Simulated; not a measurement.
# CH₃BFNO: one molecule under many settings, part 2 of 2

Gaussian basis; the settings change from run to run. The steps go on from the part before.

## (7) r2SCANh/def2-TZVPD

Options: coordinates scaled by 1.05, D3(BJ) dispersion.

Contents of in.yaml:

```yaml
crystal:
  periodic: [false, false, false]
  atoms:
    - {symbol: C, position_ang: [-0.437225, 0.891955, -1.170400]}
    - {symbol: N, position_ang: [-0.396058, 0.551756, 0.097358]}
    - {symbol: B, position_ang: [0.528111, -0.284888, 0.927220]}
    - {symbol: O, position_ang: [0.267015, -1.645463, 1.257172]}
    - {symbol: F, position_ang: [1.652798, 0.305334, 1.506897]}
    - {symbol: H, position_ang: [-1.272730, 1.577802, -1.561660]}
    - {symbol: H, position_ang: [0.333404, 0.542796, -1.954927]}
    - {symbol: H, position_ang: [-0.578504, -1.999247, 0.839752]}
basis:
  gaussian: {orbitals: def2-TZVPD}
hamiltonian: {xc: {name: r2SCANh}, dispersion: d3bj}
```

On the command line:

```console
$ dft run in.yaml --threads 2 --pin off --events-out ev --progress --plain --max-ram 4352MiB
```

The program printed:

```text
Warning: the engine holds no damping parameters fitted to this dispersion correction and functional, so the run takes those fitted to r2scanh beside the three-body term, which d3bj leaves out (hamiltonian.dispersion, under Limitations)
Functional definition: r2SCANh
  name "r2SCANh"
  cite "Bursch, Neugebauer, Ehlert & Grimme, J. Chem. Phys. 156, 134105 (2022) doi:10.1063/5.0086040"
  cite "Furness, Kaplan, Ning, Perdew & Sun, J. Phys. Chem. Lett. 11, 8208 (2020) doi:10.1021/acs.jpclett.0c02405"
  cite "Furness, Kaplan, Ning, Perdew & Sun, J. Phys. Chem. Lett. 11, 9248 (2020) doi:10.1021/acs.jpclett.0c03077"
  parent r2scan
  parameter a = 0.1
  parameter k0 = 0.174
  parameter k1 = 0.065
  parameter a1 = 4.9479
  exchange = (1 - a)*r2scan_x(k0 = k0, k1 = k1, a1 = a1) + a*exact_x
  correlation = r2scan_c
1052 factors; their error is unknown
mean field evaluation 1: about -8009.1965 eV, gradient 6.9e1 eV
mean field evaluation 2: about -7994.3191 eV, gradient 1.1e2 eV
mean field evaluation 4: about -8017.3541 eV, gradient 7.8e0 eV
mean field evaluation 8: about -8017.4723 eV, gradient 2.9e-1 eV
mean field evaluation 16: about -8017.4647 eV, gradient 1.1e-4 eV
mean field -8017.46470115 eV, -294.6363933346 hartree, gradient 2.3e-5 eV, S^2 0.000000; 0 other end points of the search recorded, 0 dependent functions left out
reference -8017.46471922 eV, -294.6363939987 hartree; 19, 19 occupied and 199, 199 virtual orbitals, 1052 factors
Total energy: -8017.49806793 eV, -294.6376195409 hartree
```

It took 5.5 s on 2 threads of Arm Neoverse V1, shared host; peak memory 0.36 GiB.

## (8) BHLYP/def2-SVPD

This run has atoms shaken by 0.08 Å, D4 dispersion.

Contents of in.yaml:

```yaml
crystal:
  periodic: [false, false, false]
  atoms:
    - {symbol: C, position_ang: [-0.534465, 0.869236, -1.158877]}
    - {symbol: N, position_ang: [-0.351541, 0.597758, 0.000336]}
    - {symbol: B, position_ang: [0.533270, -0.377572, 0.858497]}
    - {symbol: O, position_ang: [0.237031, -1.546536, 1.116989]}
    - {symbol: F, position_ang: [1.708176, 0.260757, 1.444117]}
    - {symbol: H, position_ang: [-1.344599, 1.518212, -1.453432]}
    - {symbol: H, position_ang: [0.399763, 0.434354, -1.877379]}
    - {symbol: H, position_ang: [-0.579523, -1.709411, 0.750588]}
basis:
  gaussian: {orbitals: def2-SVPD}
hamiltonian: {xc: {name: BHLYP}, dispersion: d4}
output: {forces: true}
```

Launched as before.

The program printed:

```text
Functional definition: BHLYP
  name "BHLYP"
  cite "Becke, J. Chem. Phys. 98, 1372 (1993) doi:10.1063/1.464304"
  cite "Becke, Phys. Rev. A 38, 3098 (1988) doi:10.1103/PhysRevA.38.3098"
  cite "Lee, Yang & Parr, Phys. Rev. B 37, 785 (1988) doi:10.1103/PhysRevB.37.785"
  parameter a = 0.5
  exchange = (1 - a)*b88_x + a*exact_x
  correlation = lyp_c
1277 factors; integrals over basis functions are off by at most 7.6e-4 eV
mean field evaluation 1: about -8002.1396 eV, gradient 5.7e1 eV
mean field evaluation 2: about -8001.7351 eV, gradient 5.9e1 eV
mean field evaluation 4: about -8007.8481 eV, gradient 2.6e0 eV
mean field evaluation 8: about -8008.0943 eV, gradient 3.1e-1 eV
mean field evaluation 16: about -8008.0945 eV, gradient 3.3e-4 eV
mean field -8008.09451385 eV, -294.2920453026 hartree, gradient 6.3e-5 eV, S^2 0.000000; 0 other end points of the search recorded, 0 dependent functions left out
the calculation of the forces begins
reference -8008.09469596 eV, -294.2920519948 hartree; 19, 19 occupied and 111, 111 virtual orbitals, 1277 factors
Total energy: -8008.23069825 eV, -294.2970499871 hartree
Atom 0 at    -0.534465     0.869236    -1.158877 Å, force     3.917088    -1.089576    -4.070529 eV/Å
Atom 1 at    -0.351541     0.597758     0.000336 Å, force     1.268113    -3.323401     6.572227 eV/Å
Atom 2 at     0.533270    -0.377572     0.858497 Å, force     3.116384    10.334905    -1.836355 eV/Å
Atom 3 at     0.237031    -1.546536     1.116989 Å, force     0.767509    -4.446229     2.122759 eV/Å
Atom 4 at     1.708176     0.260757     1.444117 Å, force    -2.999258    -1.854742    -1.481023 eV/Å
Atom 5 at    -1.344599     1.518212    -1.453432 Å, force    -0.161095     0.229914    -0.775339 eV/Å
Atom 6 at     0.399763     0.434354    -1.877379 Å, force    -3.145605     1.516799     0.529184 eV/Å
Atom 7 at    -0.579523    -1.709411     0.750588 Å, force    -2.763137    -1.367671    -1.060924 eV/Å
Dipole moment:    -0.510769    -0.266332    -0.486587 e Å
```

Wall time 3 s (2 threads of Arm Neoverse V1, shared host); peak memory 0.29 GiB.

Largest force 10.950 eV/Å, dipole 3.62 D.

## (9) wB97X/cc-pVTZ-DK

Contents of in.yaml:

```yaml
crystal:
  periodic: [false, false, false]
  atoms:
    - {symbol: C, position_ang: [-0.416405, 0.849481, -1.114667]}
    - {symbol: N, position_ang: [-0.377198, 0.525481, 0.092721]}
    - {symbol: B, position_ang: [0.502962, -0.271322, 0.883067]}
    - {symbol: O, position_ang: [0.254300, -1.567108, 1.197307]}
    - {symbol: F, position_ang: [1.574094, 0.290794, 1.435140]}
    - {symbol: H, position_ang: [-1.212124, 1.502669, -1.487295]}
    - {symbol: H, position_ang: [0.317528, 0.516949, -1.861835]}
    - {symbol: H, position_ang: [-0.550956, -1.904044, 0.799764]}
basis:
  gaussian: {orbitals: cc-pVTZ-DK}
hamiltonian: {xc: {name: wB97X}}
```

Same command.

The program printed:

```text
Functional definition: wB97X
  name "wB97X"
  cite "Chai & Head-Gordon, J. Chem. Phys. 128, 084106 (2008) doi:10.1063/1.2834918"
  cite "Becke, J. Chem. Phys. 107, 8554 (1997) doi:10.1063/1.475007"
  parameter omega = 0.3/bohr
  parameter cx = 0.157706
  parameter cx1 = 0.726479
  parameter cx2 = 1.04760
  parameter cx3 = -5.70635
  parameter cx4 = 13.2794
  parameter css1 = -4.33879
  parameter css2 = 18.2308
  parameter css3 = -31.7430
  parameter css4 = 17.2901
  parameter cos1 = 2.37031
  parameter cos2 = -11.3995
  parameter cos3 = 6.58405
  parameter cos4 = -3.78132
  # The coefficients of nought are those of the uniform gas.
  exchange = spin_sum(e_x_unif_sr(omega)*poly(b97_u_x, 1 - cx, cx1, cx2, cx3, cx4)) + cx*exact_x_sr(omega)
      + exact_x_lr(omega)
  correlation = spin_sum(e_c_pw_same_spin*poly(b97_u_same, 1, css1, css2, css3, css4))
      + integral(e_c_pw_opposite_spin*poly(b97_u_opposite, 1, cos1, cos2, cos3, cos4))
1049 factors; their error is unknown
222 factors; integrals over basis functions are off by at most 1.0e-5 eV
mean field evaluation 1: about -8019.4035 eV, gradient 6.0e1 eV
mean field evaluation 2: about -8019.9924 eV, gradient 6.0e1 eV
mean field evaluation 4: about -8025.3437 eV, gradient 2.2e0 eV
mean field evaluation 8: about -8025.3507 eV, gradient 4.8e-2 eV
mean field evaluation 16: about -8025.3363 eV, gradient 1.0e-4 eV
mean field -8025.33631364 eV, -294.9256697579 hartree, gradient 4.3e-5 eV, S^2 0.000000; 0 other end points of the search recorded, 0 dependent functions left out
reference -8025.33628338 eV, -294.9256686458 hartree; 19, 19 occupied and 173, 173 virtual orbitals, 1049 factors
Total energy: -8025.33628338 eV, -294.9256686458 hartree
Relativity: scalar
```

Run time: 6.5 s. Hardware: 2 threads of Arm Neoverse V1, shared host; peak memory 0.47 GiB.

## (10) RPA/cc-pVTZ

Set apart from the defaults: correlated electrons set to all, high accuracy.

Changes to in.yaml since step 9:

```diff
@@ -12,3 +12,5 @@
 basis:
-  gaussian: {orbitals: cc-pVTZ-DK}
-hamiltonian: {xc: {name: wB97X}}
+  gaussian: {orbitals: cc-pVTZ}
+hamiltonian: {xc: {name: HF}}
+correlation: {method: rpa, electrons: all}
+accuracy: high
```

Same command.

The program printed:

```text
Functional definition: HF
  name "HF"
  cite "Fock, Z. Phys. 61, 126 (1930) doi:10.1007/BF01340294"
  parent pbe
  exchange = exact_x
  correlation = 0
3374 factors; integrals over basis functions are off by at most 3.6e-9 eV
mean field evaluation 1: about -7976.8474 eV, gradient 4.5e1 eV
mean field evaluation 2: about -7977.0336 eV, gradient 4.5e1 eV
mean field evaluation 4: about -7980.7964 eV, gradient 3.3e0 eV
mean field evaluation 8: about -7980.8408 eV, gradient 3.3e-1 eV
mean field evaluation 16: about -7980.8416 eV, gradient 4.8e-7 eV
mean field -7980.84158131 eV, -293.2905185046 hartree, gradient 1.9e-8 eV, S^2 0.000000; 0 other end points of the search recorded, 0 dependent functions left out
reference -7980.84158131 eV, -293.2905185046 hartree; 19, 19 occupied and 173, 173 virtual orbitals, 3374 factors
Total energy: -8013.24820383 eV, -294.4814399162 hartree
```

Run time: 22 s. Hardware: 2 threads of Arm Neoverse V1, shared host; peak memory 1.2 GiB.

## (11) All runs side by side

```
             level  charge  multiplicity  geometry  functions  energy (eV)    time
LC-wPBE/cc-pVTZ-DK       0             1    shaken        192    -8017.582   3.3 s
PBEsol/aug-cc-pVTZ       0             1   relaxed        299    -7985.094     9 s
   wB97/def2-TZVPD       0             1    shaken        218    -8017.480   2.7 s
 SPW92/def2-mTZVPP       0             1   relaxed        125    -7960.898  0.85 s
PBE0-DH/def2-TZVPD       0             1   relaxed        218    -8013.722   7.5 s
r2SCANh/def2-TZVPD       0             1    scaled        218    -8017.498   5.5 s
   BHLYP/def2-SVPD       0             1    shaken        130    -8008.231     3 s
  wB97X/cc-pVTZ-DK       0             1   relaxed        192    -8025.336   6.5 s
       RPA/cc-pVTZ       0             1   relaxed        192    -8013.248    22 s
```

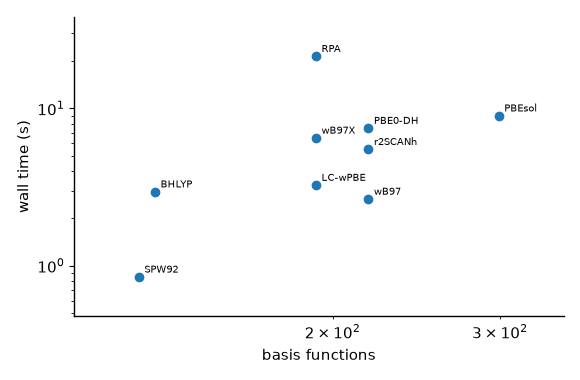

Wall time against the number of basis functions (shared host).

## (12) Results

The summary covers parts 1 to 2.

| quantity | value |
| --- | --- |
| runs | 9 |
| quickest | SPW92/def2-mTZVPP, 0.85 s |
| slowest | RPA/cc-pVTZ, 22 s |
| spread of total energies, same state and geometry | 64.4 eV |

In words: RPA/cc-pVTZ took 25 times as long as SPW92/def2-mTZVPP. The jobs differ in tasks and options as well as level. The totals spread over 64 eV; they can't be compared across methods or bases. At the PBE0-D4/def2-TZVP geometry and in the same state, runs without warnings or point charges leave forces up to 0.60 eV/Å (PBEsol/aug-cc-pVTZ), against 24.9 eV/Å where the atoms were moved.
